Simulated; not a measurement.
# Magnetic order in a calculation of BaMoP₂O₈

BaMoP₂O₈ in the monoclinic space group C2/m. Collinear spins, PBEsol+U. Arrows show the moments; their direction in space is only a way to draw them. Other atoms are drawn small. Thin lines mark a cell that repeats in the calculation.

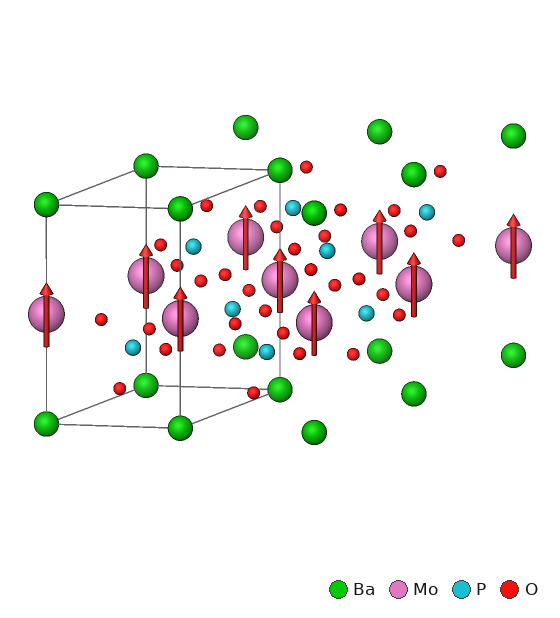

The Mo atoms carry 1.03 μB each, as the program attributes them to the atoms. The cell that ran holds one such atom, so the moments of all Mo atoms are parallel by construction. One run doesn't tell whether another order has a lower energy.

Measured cost: 51 s on 8 threads of Arm Neoverse N1, shared host (SCF, PBEsol+U, spin-polarised, BaMoP2O8, 12 atoms, k-mesh 6×6×4, cutoff 420 eV).
